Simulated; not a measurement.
## Nudged elastic band of SiH6SeO

System: SiH6SeO.
Method: RKS PBE0-D4/6-31G.

Figures and captions count atoms from 1; the log counts them from 0 in places.

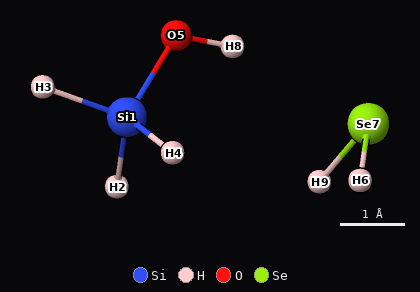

*The input geometry (ball-and-stick view, seen at a tilt; atoms are numbered from 1 in the order of the input).*

Bond lengths as drawn: H–O 0.97 Å, H–Se 1.47 Å, H–Si 1.48 to 1.49 Å and O–Si 1.64 Å.

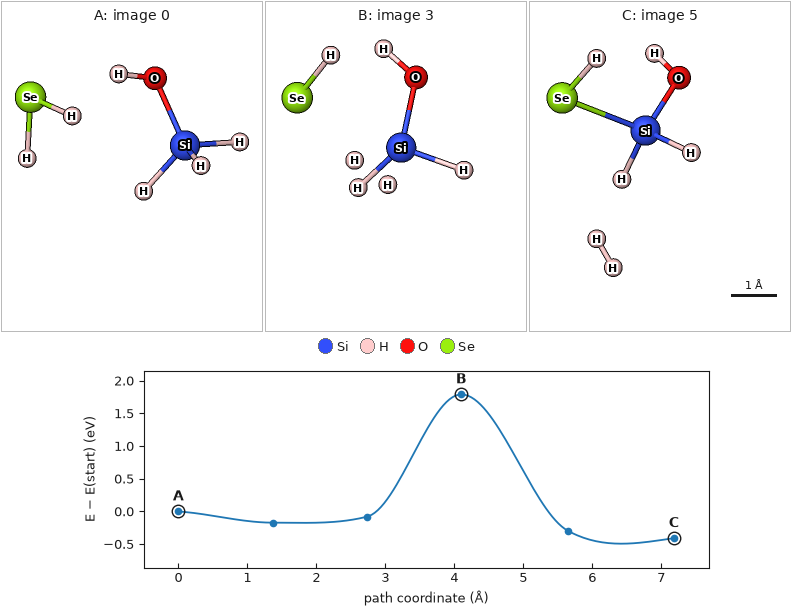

*Images of the last band (counted from 0; ball-and-stick, seen at a tilt) above the energy along the path; the line is a cubic interpolation that uses the forces.*

The highest image is number 3, 1.791 eV above the start and 2.200 eV above the end (the climbing image); the end lies 0.409 eV below the start. The path is 7.18 Å long. The band converged in 28 iterations. The end points carry forces over 0.1 eV/Å, so they aren't fully relaxed minima and the barriers are approximate.

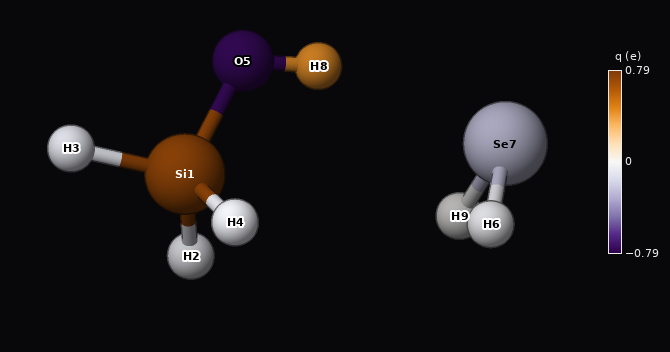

*Mulliken charges, as the colour of each atom (ball-and-stick view, seen at a tilt; atoms are numbered from 1 in the order of the input).*

By element: Si +0.74, H −0.07 to +0.43, O −0.75 and Se −0.22 e.

The input and output of the run follow.

### The input
```yaml
crystal:
  periodic: [false, false, false]
  atoms:
    - {symbol: Si, position_ang: [-1.087909, -0.999107, 0.275644]}
    - {symbol: H, position_ang: [-0.443696, -1.526611, -0.961754]}
    - {symbol: H, position_ang: [-2.406146, -1.649128, 0.461275]}
    - {symbol: H, position_ang: [-0.196510, -1.348129, 1.419229]}
    - {symbol: O, position_ang: [-1.366537, 0.616177, 0.183007]}
    - {symbol: H, position_ang: [2.330424, 0.786006, 0.479728]}
    - {symbol: Se, position_ang: [1.847128, 1.894702, -0.351989]}
    - {symbol: H, position_ang: [-0.583950, 1.167474, 0.051594]}
    - {symbol: H, position_ang: [1.907195, 1.058715, -1.556733]}
basis:
  gaussian: {orbitals: 6-31G}
hamiltonian: {xc: pbe0, dispersion: d4}
neb:
  images: 4
  climbing: true
  max_iterations: 40
  initial_path: idpp
  final_atoms:
    - {symbol: Si, position_ang: [-0.608197, 0.201424, 0.254079]}
    - {symbol: H, position_ang: [1.378746, -2.892681, -0.271196]}
    - {symbol: H, position_ang: [-0.979192, -0.699085, -0.856490]}
    - {symbol: H, position_ang: [-0.412023, -0.542736, 1.523664]}
    - {symbol: O, position_ang: [-1.830976, 1.293505, 0.340126]}
    - {symbol: H, position_ang: [1.658362, -2.208033, -0.378952]}
    - {symbol: Se, position_ang: [1.429359, 1.158272, -0.091067]}
    - {symbol: H, position_ang: [-1.701688, 2.052659, 0.911605]}
    - {symbol: H, position_ang: [1.065609, 1.636776, -1.431768]}
```

Command:
```bash
dft run in.yaml --threads 4 --pin off --events-out ev --progress --plain --max-ram 9574MiB
```

### What the program printed
```
Functional definition: PBE0
  name "PBE0"
  cite "Adamo & Barone, J. Chem. Phys. 110, 6158 (1999) doi:10.1063/1.478522"
  cite "Perdew, Burke & Ernzerhof, Phys. Rev. Lett. 77, 3865 (1996) doi:10.1103/PhysRevLett.77.3865"
  parent pbe
  parameter a = 0.25
  parameter kappa = 0.804
  parameter beta = 0.06672455060314922
  exchange = (1 - a)*pbe_x(kappa = kappa, mu = beta*pi^2/3) + a*exact_x
  correlation = pbe_c(beta = beta)
744 factors; integrals over basis functions are off by at most 2.1e-4 eV
mean field evaluation 1: about -75342.2685 eV, gradient 4.6e1 eV
mean field evaluation 2: about -75333.6346 eV, gradient 8.1e1 eV
mean field evaluation 4: about -75346.1694 eV, gradient 1.4e0 eV
mean field evaluation 8: about -75346.2076 eV, gradient 1.3e-2 eV
mean field -75346.20760626 eV, -2768.9220580362 hartree, gradient 4.0e-5 eV, S^2 0.000000; 0 other end points of the search recorded, 0 dependent functions left out
the calculation of the forces begins
reference -75346.20763538 eV, -2768.9220591063 hartree; 31, 31 occupied and 32, 32 virtual orbitals, 744 factors
743 factors; integrals over basis functions are off by at most 9.4e-4 eV
mean field evaluation 16: about -75334.6061 eV, gradient 8.0e1 eV
mean field -75346.59798406 eV, -2768.9364041558 hartree, gradient 7.8e-5 eV, S^2 0.000000; 0 other end points of the search recorded, 0 dependent functions left out
[... from here on the field's lines of each further geometry are left out, up to the last ...]
WARN: NEB end point (image 0): max|allowed force component| = 2.549e0 eV/Å (the criterion of neb.relax_end_points is 1.000e-2). That is over neb.f_tol: it is no minimum, so the barrier can be far off. Relax it first
WARN: NEB end point (image 5): max|allowed force component| = 2.383e0 eV/Å (the criterion of neb.relax_end_points is 1.000e-2). That is over neb.f_tol: it is no minimum, so the barrier can be far off. Relax it first
NEB iter   1: max|band force component| = 4.882e0 eV/Å  barrier→ = 5.7788 eV  barrier← = 6.1876 eV  Δτ_max = 0.2000 Å  (157 SCF iters)
NEB iter   2: max|band force component| = 3.853e0 eV/Å  barrier→ = 4.5441 eV  barrier← = 4.9530 eV  Δτ_max = 0.2000 Å  (120 SCF iters)
NEB iter   3: max|band force component| = 3.117e0 eV/Å  barrier→ = 3.4121 eV  barrier← = 3.8209 eV  Δτ_max = 0.2000 Å  (114 SCF iters)
NEB iter   4: max|band force component| = 4.637e0 eV/Å  barrier→ = 2.4344 eV  barrier← = 2.8432 eV  Δτ_max = 0.1031 Å  (113 SCF iters)
NEB iter   5: max|band force component| = 1.909e0 eV/Å  barrier→ = 2.1182 eV  barrier← = 2.5270 eV  Δτ_max = 0.2000 Å  (113 SCF iters)
NEB iter   6: max|band force component| = 1.278e0 eV/Å  barrier→ = 1.6107 eV  barrier← = 2.0195 eV  Δτ_max = 0.2000 Å  (113 SCF iters)
NEB iter   7: max|band force component| = 8.565e0 eV/Å  barrier→ = 2.0834 eV  barrier← = 2.4922 eV  Δτ_max = 0.1004 Å  (112 SCF iters)
NEB iter   8: max|band force component| = 4.631e0 eV/Å  barrier→ = 1.3880 eV  barrier← = 1.7968 eV  Δτ_max = 0.1996 Å  (113 SCF iters)
NEB iter   9: max|band force component| = 1.273e0 eV/Å  barrier→ = 1.0332 eV  barrier← = 1.4421 eV  Δτ_max = 0.1854 Å  (113 SCF iters)
NEB iter  10: max|band force component| = 6.427e-1 eV/Å  barrier→ = 0.7190 eV  barrier← = 1.1278 eV  Δτ_max = 0.1095 Å  (109 SCF iters)
NEB iter  11: max|band force component| = 9.397e-1 eV/Å  barrier→ = 0.5930 eV  barrier← = 1.0018 eV  CI = image 3  Δτ_max = 0.2000 Å  (110 SCF iters)
NEB iter  12: max|band force component| = 1.381e0 eV/Å  barrier→ = 1.0535 eV  barrier← = 1.4623 eV  CI = image 3  Δτ_max = 0.2000 Å  (106 SCF iters)
NEB iter  13: max|band force component| = 2.303e0 eV/Å  barrier→ = 1.2692 eV  barrier← = 1.6780 eV  CI = image 3  Δτ_max = 0.1000 Å  (114 SCF iters)
NEB iter  14: max|band force component| = 2.366e0 eV/Å  barrier→ = 1.4093 eV  barrier← = 1.8181 eV  CI = image 3  Δτ_max = 0.1999 Å  (115 SCF iters)
NEB iter  15: max|band force component| = 1.823e0 eV/Å  barrier→ = 1.6220 eV  barrier← = 2.0308 eV  CI = image 3  Δτ_max = 0.1939 Å  (109 SCF iters)
NEB iter  16: max|band force component| = 1.128e0 eV/Å  barrier→ = 2.0028 eV  barrier← = 2.4116 eV  CI = image 3  Δτ_max = 0.2000 Å  (112 SCF iters)
NEB iter  17: max|band force component| = 1.059e0 eV/Å  barrier→ = 1.9564 eV  barrier← = 2.3652 eV  CI = image 3  Δτ_max = 0.1023 Å  (117 SCF iters)
NEB iter  18: max|band force component| = 5.421e-1 eV/Å  barrier→ = 1.9318 eV  barrier← = 2.3406 eV  CI = image 3  Δτ_max = 0.1029 Å  (107 SCF iters)
NEB iter  19: max|band force component| = 3.625e-1 eV/Å  barrier→ = 1.8603 eV  barrier← = 2.2691 eV  CI = image 3  Δτ_max = 0.0781 Å  (109 SCF iters)
NEB iter  20: max|band force component| = 2.638e-1 eV/Å  barrier→ = 1.8176 eV  barrier← = 2.2264 eV  CI = image 3  Δτ_max = 0.0858 Å  (114 SCF iters)
NEB iter  21: max|band force component| = 2.315e-1 eV/Å  barrier→ = 1.8064 eV  barrier← = 2.2152 eV  CI = image 3  Δτ_max = 0.0354 Å  (112 SCF iters)
NEB iter  22: max|band force component| = 2.184e-1 eV/Å  barrier→ = 1.8010 eV  barrier← = 2.2098 eV  CI = image 3  Δτ_max = 0.0583 Å  (107 SCF iters)
NEB iter  23: max|band force component| = 1.722e-1 eV/Å  barrier→ = 1.7969 eV  barrier← = 2.2057 eV  CI = image 3  Δτ_max = 0.0517 Å  (112 SCF iters)
NEB iter  24: max|band force component| = 1.277e-1 eV/Å  barrier→ = 1.7941 eV  barrier← = 2.2029 eV  CI = image 3  Δτ_max = 0.0409 Å  (102 SCF iters)
NEB iter  25: max|band force component| = 8.153e-2 eV/Å  barrier→ = 1.7926 eV  barrier← = 2.2014 eV  CI = image 3  Δτ_max = 0.1981 Å  (105 SCF iters)
NEB iter  26: max|band force component| = 2.732e-1 eV/Å  barrier→ = 1.7920 eV  barrier← = 2.2009 eV  CI = image 3  Δτ_max = 0.0994 Å  (113 SCF iters)
NEB iter  27: max|band force component| = 6.796e-2 eV/Å  barrier→ = 1.7914 eV  barrier← = 2.2002 eV  CI = image 3  Δτ_max = 0.0393 Å  (104 SCF iters)
the calculation of the forces begins
reference -75346.63903144 eV, -2768.9379126190 hartree; 31, 31 occupied and 32, 32 virtual orbitals, 745 factors
these checks for a lower state are left out or cut short: stability, starts, cluster_reference, orbital_swaps, neighbouring_geometries, increment
745 factors; integrals over basis functions are off by at most 9.3e-4 eV
mean field -75346.65727786 eV, -2768.9385831628 hartree, gradient 4.0e-6 eV, S^2 0.000000; 0 other end points of the search recorded, 0 dependent functions left out
the calculation of the forces begins
reference -75346.65730475 eV, -2768.9385841510 hartree; 31, 31 occupied and 32, 32 virtual orbitals, 745 factors
NEB iter  28: max|band force component| = 3.311e-2 eV/Å  barrier→ = 1.7913 eV  barrier← = 2.2001 eV  CI = image 3  CI's point: of a kind that is not told: the force calls were inconclusive, a negative curvature could not be distinguished from the path's own, the only one lies far off the path, or fixed occupations may fill a level only in part  Δτ_max = 0.0000 Å  (926 SCF iters)
WARN: NEB end point (image 0): the path dips 0.171064 eV below it before the top, so the barrier from the dip is that much higher. The path crosses a lower well, or the end point is a saddle point, which neb.relax_end_points tests for
Total energy: -75344.53739373 eV, -2768.8606788580 hartree
Atom 0 at    -0.594230    -0.473319     0.527642 Å, force     0.005237     0.000115    -0.014224 eV/Å
Atom 1 at     0.601551    -1.556167    -0.373401 Å, force     0.008013    -0.000434     0.005379 eV/Å
Atom 2 at    -1.610629    -1.521603     0.203848 Å, force    -0.005959     0.000569    -0.002384 eV/Å
Atom 3 at     0.124193    -0.627478     1.826749 Å, force     0.004497    -0.000506     0.005462 eV/Å
Atom 4 at    -1.542358     0.922317     0.230986 Å, force     0.020128     0.019095     0.007570 eV/Å
Atom 5 at     1.157696    -0.824244    -0.486982 Å, force    -0.003892    -0.010034    -0.003549 eV/Å
Atom 6 at     1.739875     1.018040    -0.399469 Å, force    -0.009254     0.002075     0.002022 eV/Å
Atom 7 at    -1.129506     1.802719     0.258900 Å, force    -0.019362    -0.009191    -0.003087 eV/Å
Atom 8 at     1.253407     1.259834    -1.788273 Å, force     0.000593    -0.001688     0.002811 eV/Å
Dipole moment:    -0.276833    -0.273259     0.113784 e Å
```

### The last band as extended XYZ (Å, eV, eV/Å)
```
9
Properties=species:S:1:pos:R:3:forces:R:3 image=0 energy=-75346.32865
Si   -1.0879   -0.9991    0.2756    0.0041  -2.5487   0.2122
H    -0.4437   -1.5266   -0.9618    0.1826  -0.1961  -0.3078
H    -2.4061   -1.6491    0.4613   -0.2142  -0.1729   0.0324
H    -0.1965   -1.3481    1.4192    0.2430  -0.1544   0.2796
O    -1.3665    0.6162    0.1830   -0.3183   2.2906  -0.1565
H     2.3304    0.7860    0.4797    0.1735  -0.2569   0.2527
Se    1.8471    1.8947   -0.3520   -0.1683   0.3906   0.0887
H    -0.5839    1.1675    0.0516    0.0567   0.8273  -0.0486
H     1.9072    1.0587   -1.5567    0.0408  -0.1795  -0.3527
9
Properties=species:S:1:pos:R:3:forces:R:3 image=1 energy=-75346.49972
Si   -1.0687   -1.0025    0.5196    0.0026  -0.0027  -0.0001
H    -0.0387   -1.6029   -0.4124   -0.0011  -0.0027   0.0020
H    -2.3811   -1.6897    0.3180   -0.0020   0.0023  -0.0010
H    -0.5829   -1.2339    1.9299   -0.0013  -0.0001   0.0008
O    -1.3549    0.6632    0.1755    0.0011   0.0009  -0.0024
H     2.4135    0.3549   -0.2610    0.0032  -0.0004  -0.0009
Se    1.9603    1.7498   -0.4974    0.0005   0.0027  -0.0007
H    -0.6173    1.2972    0.1533   -0.0015  -0.0009   0.0022
H     1.6698    1.4639   -1.9255   -0.0015   0.0009   0.0000
9
Properties=species:S:1:pos:R:3:forces:R:3 image=2 energy=-75346.40783
Si   -0.8505   -0.8146    0.5290   -0.0255  -0.0956   0.0075
H     0.1612   -1.4085   -0.4337   -0.1052   0.0449  -0.0111
H    -2.0501   -1.6966    0.4965   -0.1005  -0.0393   0.0926
H    -0.1764   -0.7987    1.8775   -0.0563  -0.0292   0.0180
O    -1.4312    0.7436    0.0696    0.0204  -0.0046  -0.0398
H     1.7230   -0.2294   -0.4987    0.1266   0.1366  -0.0045
Se    2.0818    1.2190   -0.4567    0.0607   0.0307  -0.0321
H    -0.8967    1.5432    0.1939    0.0564  -0.0633  -0.0081
H     1.4388    1.4421   -1.7774    0.0234   0.0198  -0.0224
9
Properties=species:S:1:pos:R:3:forces:R:3 image=3 energy=-75344.53737
Si   -0.5942   -0.4733    0.5276    0.0052   0.0001  -0.0142
H     0.6016   -1.5562   -0.3734    0.0080  -0.0004   0.0054
H    -1.6106   -1.5216    0.2038   -0.0060   0.0006  -0.0024
H     0.1242   -0.6275    1.8267    0.0045  -0.0005   0.0055
O    -1.5424    0.9223    0.2310    0.0201   0.0191   0.0076
H     1.1577   -0.8242   -0.4870   -0.0039  -0.0100  -0.0035
Se    1.7399    1.0180   -0.3995   -0.0093   0.0021   0.0020
H    -1.1295    1.8027    0.2589   -0.0194  -0.0092  -0.0031
H     1.2534    1.2598   -1.7883    0.0006  -0.0017   0.0028
9
Properties=species:S:1:pos:R:3:forces:R:3 image=4 energy=-75346.62184
Si   -0.4802   -0.0191    0.5379    0.0368   0.1861  -0.0172
H     0.9450   -2.2039   -0.4483    0.1504  -0.2738  -0.0566
H    -1.1230   -1.2386   -0.0445    0.2019   0.1247  -0.1631
H     0.0637   -0.3361    1.9033   -0.0556   0.0896   0.0255
O    -1.7281    1.1593    0.4356   -0.0637   0.1108   0.0847
H     1.3706   -1.6003   -0.5555    0.0953  -0.3344  -0.0287
Se    1.4534    1.0145   -0.4259   -0.1168  -0.0022   0.0381
H    -1.4780    2.0955    0.4273   -0.1609   0.1246   0.0919
H     0.9765    1.1289   -1.8300   -0.0876  -0.0254   0.0254
9
Properties=species:S:1:pos:R:3:forces:R:3 image=5 energy=-75346.73746
Si   -0.5172    0.2932    0.3486    1.0415  -2.3828   0.0982
H     1.2190   -2.9757    0.0370    0.0292   0.0890  -0.0460
H    -1.1794   -0.7921   -0.4035   -0.1112  -0.2183  -0.1552
H    -0.0047   -0.1791    1.6595    0.1336  -0.1321   0.2952
O    -1.6593    1.4632    0.4971   -1.5240   1.6600   0.1359
H     1.4699   -2.3508   -0.2871   -0.0259  -0.0967   0.0474
Se    1.3711    1.0083   -0.7046    0.8597   0.2541  -0.1966
H    -1.3739    2.3145    0.8341   -0.3506   0.7340   0.2160
H     0.6745    1.2186   -1.9811   -0.0524   0.0928  -0.3949
```

### Key numbers

```tsv
quantity	value
outcome	converged
highest image above the start	1.791 eV
highest image above the end	2.200 eV
dipole moment (one image of the band)	1.95 D
hardware	4 threads of Arm Neoverse V1, 23 GiB of memory available, shared host
wall time	2.4 min (CPU time 7.9 min)
peak memory	0.44 GiB
```
